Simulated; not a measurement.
# BNH₂ (triplet): one geometry, many settings at a displaced geometry (v1)

What do other methods and options give for BNH₂ (triplet) at this geometry, and how long do they take?

Computed with an electronic-structure code, Gaussian basis. Level: the settings change from run to run.

24 further runs of the same task are left out: 3 for a known fault of the program, 11 that didn't finish, 10 set aside as unsound or not needed. Runs told in other sessions of the task aren't counted.

## 1. The geometry

The geometry is a PBE0/def2-TZVP stationary point (not a proven minimum) with its atoms shifted at random (size 0.040 Å).

4 atoms, charge 0, spin multiplicity 3.

Atoms are counted from 1 here; the program's logs count them from 0.

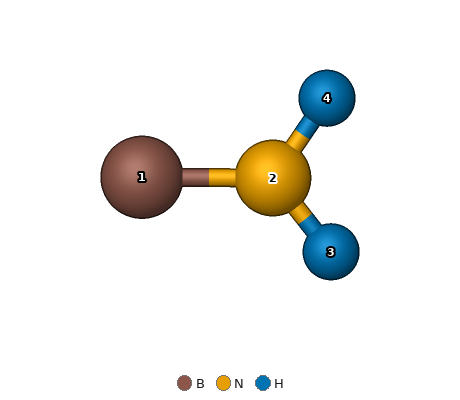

The geometry (boron brown, nitrogen amber, hydrogen blue); atoms are numbered from 1 in the order of the file.

## 2. MP2 on ROHF/cc-pVDZ

in.yaml

```yaml
crystal:
  periodic: [false, false, false]
  atoms:
    - {symbol: B, position_ang: [0.000755, 0.007543, 0.867589]}
    - {symbol: N, position_ang: [-0.000078, -0.008600, -0.511020]}
    - {symbol: H, position_ang: [0.047886, -0.790240, -1.117056]}
    - {symbol: H, position_ang: [-0.054891, 0.828846, -1.087253]}
basis:
  gaussian: {orbitals: cc-pVDZ}
magnetization: {spin_polarized: false, initial_magnetization: 2}
correlation: {method: mp2, electrons: outside_noble_gas}
scf: {lower_state_search: full}
```

On the command line:

```sh
dft run in.yaml --threads 1 --pin off --events-out ev --progress --plain --max-ram 2393MiB
```

The program printed:

```text
Functional definition: HF
  name "HF"
  cite "Fock, Z. Phys. 61, 126 (1930) doi:10.1007/BF01340294"
  parent pbe
  exchange = exact_x
  correlation = 0
354 factors; integrals over basis functions are off by at most 1.3e-3 eV
mean field evaluation 1: about -2180.1953 eV, gradient 2.3e1 eV
mean field evaluation 2: about -2180.1957 eV, gradient 2.3e1 eV
mean field evaluation 4: about -2182.4309 eV, gradient 2.9e0 eV
mean field evaluation 8: about -2182.4766 eV, gradient 1.3e-4 eV
mean field evaluation 16: about -2133.7555 eV, gradient 9.4e1 eV
mean field evaluation 32: about -2182.1900 eV, gradient 9.0e0 eV
mean field evaluation 64: about -2182.4765 eV, gradient 1.0e-1 eV
mean field -2182.47662008 eV, -80.2045364521 hartree, gradient 1.4e-6 eV, S^2 2.000000; 5 other end points of the search recorded, 0 dependent functions left out
mean field evaluation 96: about -2180.0309 eV, gradient 1.8e1 eV
2 core orbitals not correlated: weight in the atoms' cores, before any rotation towards them, 1.000 or more for the frozen orbitals, at most 0.000 for the correlated occupied ones
reference -2182.47662008 eV, -80.2045364521 hartree; 6, 4 occupied and 30, 32 virtual orbitals, 354 factors
second order -5.76113365 eV of doubles, -0.03046173 eV of singles
Total energy: -2188.26821546 eV, -80.4173736565 hartree
```

Run time: 0.36 s. Hardware: 1 thread of Arm Neoverse V1, shared host.

## 3. FCI states/STO-3G

in.yaml: that of step 2 with these lines changed.

```diff
@@ -8,5 +8,4 @@
 basis:
-  gaussian: {orbitals: cc-pVDZ}
+  gaussian: {orbitals: STO-3G, point_charges: [{charge: -0.50, position_ang: [4.897, -0.438, -0.834]}]}
 magnetization: {spin_polarized: false, initial_magnetization: 2}
-correlation: {method: mp2, electrons: outside_noble_gas}
-scf: {lower_state_search: full}
+correlation: {active_space: {window: {electrons: 10, orbitals: 10}, states: [{multiplicity: 3, weights: [1, 1]}], fixed_orbitals: true}}
```

Launched as before.

The program printed:

```text
Functional definition: HF
  name "HF"
  cite "Fock, Z. Phys. 61, 126 (1930) doi:10.1007/BF01340294"
  parent pbe
  exchange = exact_x
  correlation = 0
188 factors; integrals over basis functions are off by at most 2.1e-8 eV
mean field evaluation 1: about -2151.7631 eV, gradient 1.0e1 eV
mean field evaluation 2: about -2151.8156 eV, gradient 1.0e1 eV
mean field evaluation 4: about -2153.2558 eV, gradient 3.8e-1 eV
mean field evaluation 8: about -2153.2574 eV, gradient 2.0e-6 eV
mean field -2153.25735956 eV, -79.1307484334 hartree, gradient 7.4e-7 eV, S^2 2.000000; 0 other end points of the search recorded, 0 dependent functions left out
reference -2153.25735956 eV, -79.1307484334 hartree; 8, 6 occupied and 4, 6 virtual orbitals, 188 factors
state -2155.71116875 eV, -79.2209242581 hartree
state -2153.17431590 eV, -79.1276966355 hartree
Total energy: -2154.44274233 eV, -79.1743104468 hartree
```

It took 0.57 s on 1 thread of Arm Neoverse V1, shared host.

## 4. MP2 on ROHF/cc-pVDZ

in.yaml

```yaml
crystal:
  periodic: [false, false, false]
  atoms:
    - {symbol: B, position_ang: [0.000755, 0.007543, 0.867589]}
    - {symbol: N, position_ang: [-0.000078, -0.008600, -0.511020]}
    - {symbol: H, position_ang: [0.047886, -0.790240, -1.117056]}
    - {symbol: H, position_ang: [-0.054891, 0.828846, -1.087253]}
basis:
  gaussian: {orbitals: cc-pVDZ}
magnetization: {spin_polarized: false, initial_magnetization: 2}
correlation: {method: mp2, electrons: outside_noble_gas}
accuracy: high
```

Launched as before.

The program printed:

```text
Functional definition: HF
  name "HF"
  cite "Fock, Z. Phys. 61, 126 (1930) doi:10.1007/BF01340294"
  parent pbe
  exchange = exact_x
  correlation = 0
820 factors; integrals over basis functions are off by at most 3.5e-9 eV
mean field evaluation 1: about -2180.1953 eV, gradient 2.3e1 eV
mean field evaluation 2: about -2180.1957 eV, gradient 2.3e1 eV
mean field evaluation 4: about -2182.4309 eV, gradient 2.9e0 eV
mean field evaluation 8: about -2182.4766 eV, gradient 1.3e-4 eV
mean field -2182.47664413 eV, -80.2045373360 hartree, gradient 2.2e-8 eV, S^2 2.000000; 0 other end points of the search recorded, 0 dependent functions left out
mean field evaluation 16: about -2181.8825 eV, gradient 9.2e0 eV
2 core orbitals not correlated: weight in the atoms' cores, before any rotation towards them, 1.000 or more for the frozen orbitals, at most 0.000 for the correlated occupied ones
reference -2182.47664413 eV, -80.2045373360 hartree; 6, 4 occupied and 30, 32 virtual orbitals, 820 factors
second order -5.76114252 eV of doubles, -0.03046182 eV of singles
Total energy: -2188.26824847 eV, -80.4173748697 hartree
```

It took 0.39 s on 1 thread of Arm Neoverse V1, shared host.

## 5. BCCD on UHF/cc-pVDZ

in.yaml: that of step 4 with these lines changed.

```diff
@@ -9,4 +9,3 @@
   gaussian: {orbitals: cc-pVDZ}
-magnetization: {spin_polarized: false, initial_magnetization: 2}
-correlation: {method: mp2, electrons: outside_noble_gas}
-accuracy: high
+magnetization: {spin_polarized: true, initial_magnetization: 2}
+correlation: {method: bccd, electrons: outside_noble_gas, diis_vectors: 4}
```

Launched as before.

The program printed, shortened:

```text
Functional definition: HF
  name "HF"
  cite "Fock, Z. Phys. 61, 126 (1930) doi:10.1007/BF01340294"
  parent pbe
[...]
354 factors; integrals over basis functions are off by at most 1.3e-3 eV
[...]
mean field -2182.54775872 eV, -80.2071507491 hartree, gradient 2.7e-6 eV, S^2 2.022249; 1 other end points of the search recorded, 0 dependent functions left out
determinant -2182.54775872 eV, -80.2071507491 hartree, with singles and doubles -2188.79212560 eV, -80.4366269993 hartree
determinant -2180.86698349 eV, -80.1453833984 hartree, with singles and doubles -2186.92767598 eV, -80.3681097396 hartree
2 core orbitals not correlated: weight in the atoms' cores, before any rotation towards them, 1.000 or more for the frozen orbitals, at most 0.000 for the correlated occupied ones
reference -2182.54775872 eV, -80.2071507491 hartree; 6, 4 occupied and 30, 32 virtual orbitals, 354 factors
second order -5.74483288 eV of doubles, -0.00000000 eV of singles
cycle   1  -6.23198165 eV  change    1.2e-2 eV  update   7.3e-3
[...]
cycle   9  -6.23396564 eV  change   -2.9e-6 eV  update   4.5e-6
Total energy: -2188.78172437 eV, -80.4362447609 hartree
```

It took 0.99 s on 1 thread of Arm Neoverse V1, shared host.

From the report: ⟨S²⟩ of the determinant 2.022 (pure triplet: 2.00); correlation -6.2340 eV; largest double amplitude 0.06.

## 6. NEVPT2(6,6)/cc-pVDZ

in.yaml: that of step 5 with these lines changed.

```diff
@@ -9,3 +9,3 @@
   gaussian: {orbitals: cc-pVDZ}
-magnetization: {spin_polarized: true, initial_magnetization: 2}
-correlation: {method: bccd, electrons: outside_noble_gas, diis_vectors: 4}
+magnetization: {spin_polarized: false, initial_magnetization: 2}
+correlation: {method: sc_nevpt2, electrons: outside_noble_gas, active_space: {window: {electrons: 6, orbitals: 6}}}
```

Same command.

The program printed, shortened:

```text
Functional definition: HF
  name "HF"
  cite "Fock, Z. Phys. 61, 126 (1930) doi:10.1007/BF01340294"
  parent pbe
[...]
354 factors; integrals over basis functions are off by at most 1.3e-3 eV
[...]
mean field -2182.47662008 eV, -80.2045364521 hartree, gradient 1.4e-6 eV, S^2 2.000000; 0 other end points of the search recorded, 0 dependent functions left out
reference -2182.47662008 eV, -80.2045364521 hartree; 8, 6 occupied and 30, 32 virtual orbitals, 354 factors
state -2183.70176142 eV, -80.2495595661 hartree
state -2183.70176142 eV, -80.2495595661 hartree; corrected -2188.15389010 eV, -80.4131722772 hartree
state -2183.64409837 eV, -80.2474404881 hartree
state -2183.64409837 eV, -80.2474404881 hartree; corrected -2188.12589286 eV, -80.4121433975 hartree
state -2183.70176142 eV, -80.2495595661 hartree; corrected -2188.15389010 eV, -80.4131722772 hartree
[...]
Total energy: -2188.15389010 eV, -80.4131722772 hartree
```

It took 1.7 s on 1 thread of Arm Neoverse V1, shared host.

From the report: 400 determinants; active occupations 1.98, 1.97, 1.00, 1.00, 0.03, 0.02.

## 7. CCSD(T) on UHF/cc-pVDZ

in.yaml: that of step 6 with these lines changed.

```diff
@@ -9,3 +9,3 @@
   gaussian: {orbitals: cc-pVDZ}
-magnetization: {spin_polarized: false, initial_magnetization: 2}
-correlation: {method: sc_nevpt2, electrons: outside_noble_gas, active_space: {window: {electrons: 6, orbitals: 6}}}
+magnetization: {spin_polarized: true, initial_magnetization: 2}
+correlation: {method: ccsd_t, electrons: all}
```

Same command.

The program printed, shortened:

```text
Functional definition: HF
  name "HF"
  cite "Fock, Z. Phys. 61, 126 (1930) doi:10.1007/BF01340294"
  parent pbe
[...]
354 factors; integrals over basis functions are off by at most 1.3e-3 eV
[...]
mean field -2182.54775872 eV, -80.2071507491 hartree, gradient 2.7e-6 eV, S^2 2.022249; 1 other end points of the search recorded, 0 dependent functions left out
determinant -2182.54775872 eV, -80.2071507491 hartree, with singles and doubles -2188.89434892 eV, -80.4403836368 hartree
determinant -2180.86698349 eV, -80.1453833984 hartree, with singles and doubles -2187.02989151 eV, -80.3718660910 hartree
reference -2182.54775872 eV, -80.2071507491 hartree; 8, 6 occupied and 30, 32 virtual orbitals, 354 factors
second order -5.85432558 eV of doubles, -0.00000000 eV of singles
cycle   1  -6.34688640 eV  change   -3.0e-4 eV  update   9.3e-4
[...]
cycle   7  -6.34737991 eV  change    6.8e-6 eV  update   2.4e-6
perturbative correction -0.17475703 eV, -0.0064222025 hartree
Total energy: -2189.06989566 eV, -80.4468348607 hartree
```

Run time: 1.4 s. Hardware: 1 thread of Arm Neoverse V1, shared host.

From the report: ⟨S²⟩ of the determinant 2.022 (pure triplet: 2.00); correlation -6.5221 eV; T1 0.015; largest double amplitude 0.06.

## 8. CCSD on ROHF/cc-pVDZ

in.yaml: that of step 7 with these lines changed.

```diff
@@ -9,3 +9,3 @@
   gaussian: {orbitals: cc-pVDZ}
-magnetization: {spin_polarized: true, initial_magnetization: 2}
-correlation: {method: ccsd_t, electrons: all}
+magnetization: {spin_polarized: false, initial_magnetization: 2}
+correlation: {method: ccsd, electrons: outside_noble_gas}
```

Launched as before.

The program printed, shortened:

```text
Functional definition: HF
  name "HF"
  cite "Fock, Z. Phys. 61, 126 (1930) doi:10.1007/BF01340294"
  parent pbe
[...]
354 factors; integrals over basis functions are off by at most 1.3e-3 eV
[...]
mean field -2182.47662008 eV, -80.2045364521 hartree, gradient 1.4e-6 eV, S^2 2.000000; 1 other end points of the search recorded, 0 dependent functions left out
[...]
determinant -2182.47662008 eV, -80.2045364521 hartree, with singles and doubles -2188.79199827 eV, -80.4366223200 hartree
determinant -2180.81013187 eV, -80.1432941402 hartree, with singles and doubles -2186.92619979 eV, -80.3680554904 hartree
2 core orbitals not correlated: weight in the atoms' cores, before any rotation towards them, 1.000 or more for the frozen orbitals, at most 0.000 for the correlated occupied ones
reference -2182.47662008 eV, -80.2045364521 hartree; 6, 4 occupied and 30, 32 virtual orbitals, 354 factors
second order -5.76113365 eV of doubles, -0.03046173 eV of singles
cycle   1  -6.31545482 eV  change   -7.7e-5 eV  update   6.0e-4
[...]
cycle   6  -6.31557135 eV  change   -2.3e-6 eV  update   8.7e-6
Total energy: -2188.79219142 eV, -80.4366294182 hartree
```

It took 0.81 s on 1 thread of Arm Neoverse V1, shared host.

From the report: correlation -6.3156 eV; T1 0.025; largest double amplitude 0.06.

## 9. CASSCF(2,6)/cc-pVDZ

in.yaml: that of step 8 with these lines changed.

```diff
@@ -10,2 +10,4 @@
 magnetization: {spin_polarized: false, initial_magnetization: 2}
-correlation: {method: ccsd, electrons: outside_noble_gas}
+hamiltonian: {pseudopotentials: {relativity: scalar}}
+correlation: {active_space: {window: {electrons: 2, orbitals: 6}, states: [{multiplicity: 3, weights: [1, 1, 1]}]}}
+output: {forces: true}
```

The command is unchanged.

The program printed, shortened:

```text
Functional definition: HF
  name "HF"
  cite "Fock, Z. Phys. 61, 126 (1930) doi:10.1007/BF01340294"
  parent pbe
[...]
719 factors; integrals over basis functions are off by at most 2.1e-7 eV
[...]
mean field -2183.39365626 eV, -80.2382369103 hartree, gradient 1.4e-6 eV, S^2 2.000000; 0 other end points of the search recorded, 0 dependent functions left out
reference -2183.39365626 eV, -80.2382369103 hartree; 8, 6 occupied and 30, 32 virtual orbitals, 719 factors
state -2183.29188400 eV, -80.2344968488 hartree
state -2181.58046436 eV, -80.1716033370 hartree
state -2177.53637274 eV, -80.0229857109 hartree
[...]
Total energy: -2180.80290703 eV, -80.1430286322 hartree
Relativity: scalar
Atom 0 at     0.000755     0.007543     0.867589 Å, force     0.004058    -0.081988    -0.682195 eV/Å
Atom 1 at    -0.000078    -0.008600    -0.511020 Å, force    -0.061910     0.995562     0.558315 eV/Å
Atom 2 at     0.047886    -0.790240    -1.117056 Å, force     0.088747    -1.412606    -0.224060 eV/Å
Atom 3 at    -0.054891     0.828846    -1.087253 Å, force    -0.030895     0.499031     0.347940 eV/Å
Dipole moment:     0.001759    -0.031039     0.018755 e Å
```

Wall time 0.99 s (1 thread of Arm Neoverse V1, shared host).

From the report: 36 determinants; active occupations (of the averaged states) 1.00, 0.33, 0.33, 0.33, 0.00, 0.00.

## 10. BCCD on ROHF/cc-pVDZ

in.yaml: that of step 9 with these lines changed.

```diff
@@ -10,4 +10,3 @@
 magnetization: {spin_polarized: false, initial_magnetization: 2}
-hamiltonian: {pseudopotentials: {relativity: scalar}}
-correlation: {active_space: {window: {electrons: 2, orbitals: 6}, states: [{multiplicity: 3, weights: [1, 1, 1]}]}}
+correlation: {method: bccd, electrons: outside_noble_gas}
 output: {forces: true}
```

Same command.

The program printed, shortened:

```text
Functional definition: HF
  name "HF"
  cite "Fock, Z. Phys. 61, 126 (1930) doi:10.1007/BF01340294"
  parent pbe
[...]
354 factors; integrals over basis functions are off by at most 1.3e-3 eV
[...]
mean field -2182.47662008 eV, -80.2045364521 hartree, gradient 1.4e-6 eV, S^2 2.000000; 1 other end points of the search recorded, 0 dependent functions left out
[...]
determinant -2182.47662008 eV, -80.2045364521 hartree, with singles and doubles -2188.79199827 eV, -80.4366223200 hartree
determinant -2180.81013187 eV, -80.1432941402 hartree, with singles and doubles -2186.92619979 eV, -80.3680554904 hartree
2 core orbitals not correlated: weight in the atoms' cores, before any rotation towards them, 1.000 or more for the frozen orbitals, at most 0.000 for the correlated occupied ones
reference -2182.47662008 eV, -80.2045364521 hartree; 6, 4 occupied and 30, 32 virtual orbitals, 354 factors
second order -5.76113365 eV of doubles, -0.03046173 eV of singles
cycle   1  -6.30304528 eV  change    1.2e-2 eV  update   1.0e-2
[...]
cycle  12  -6.30477909 eV  change    2.7e-7 eV  update   3.2e-7
[...]
Total energy: -2188.78139917 eV, -80.4362328103 hartree
Atom 0 at     0.000755     0.007543     0.867589 Å, force     0.010069    -0.146357     0.084608 eV/Å
Atom 1 at    -0.000078    -0.008600    -0.511020 Å, force    -0.083906     1.299166     0.252331 eV/Å
Atom 2 at     0.047886    -0.790240    -1.117056 Å, force     0.094299    -1.495941    -0.486635 eV/Å
Atom 3 at    -0.054891     0.828846    -1.087253 Å, force    -0.020462     0.343132     0.149696 eV/Å
Dipole moment:    -0.001604     0.007788    -0.458061 e Å
```

It took 2.4 s on 1 thread of Arm Neoverse V1, shared host.

From the report: correlation -6.3048 eV; largest double amplitude 0.06.

## 11. All runs side by side

Where basis and cores are those of an earlier UCCSDT(Q)/cc-pVDZ run (-2188.9983 eV), and the records show the same count of frozen orbitals and kind of state, the miss against it is given; a blank cell means that this couldn't be shown.

| level | correlated | functions | energy (eV) | from UCCSDT(Q) (meV) | time |
| --- | --- | --- | --- | --- | --- |
| MP2 on ROHF/cc-pVDZ | outside noble gas | 38 | -2188.2682 | 730.1 | 0.36 s |
| FCI states/STO-3G (several states, beside a point charge) | outside noble gas | 12 | -2154.4427 |  | 0.57 s |
| MP2 on ROHF/cc-pVDZ | outside noble gas | 38 | -2188.2682 | 730.0 | 0.39 s |
| BCCD on UHF/cc-pVDZ | outside noble gas | 38 | -2188.7817 | 216.5 | 0.99 s |
| NEVPT2(6,6)/cc-pVDZ | outside noble gas | 38 | -2188.1539 | 844.4 | 1.7 s |
| CCSD(T) on UHF/cc-pVDZ | all | 38 | -2189.0699 |  | 1.4 s |
| CCSD on ROHF/cc-pVDZ | outside noble gas | 38 | -2188.7922 | 206.1 | 0.81 s |
| CASSCF(2,6)/cc-pVDZ (mean of several states, relativity set) |  | 38 | -2180.8029 |  | 0.99 s |
| BCCD on ROHF/cc-pVDZ | outside noble gas | 38 | -2188.7814 | 216.9 | 2.4 s |

## 12. Results

```
quantity                        value
    runs                            9
quickest  MP2 on ROHF/cc-pVDZ, 0.36 s
 slowest  BCCD on ROHF/cc-pVDZ, 2.4 s
```

Total energies in different bases, with other cores or another treatment of relativity can't be set against each other. BCCD on ROHF/cc-pVDZ took 7 times as long as MP2 on ROHF/cc-pVDZ; the jobs differ in more than the method. Among the correlated runs with a miss given, it spans +206 to +844 meV.
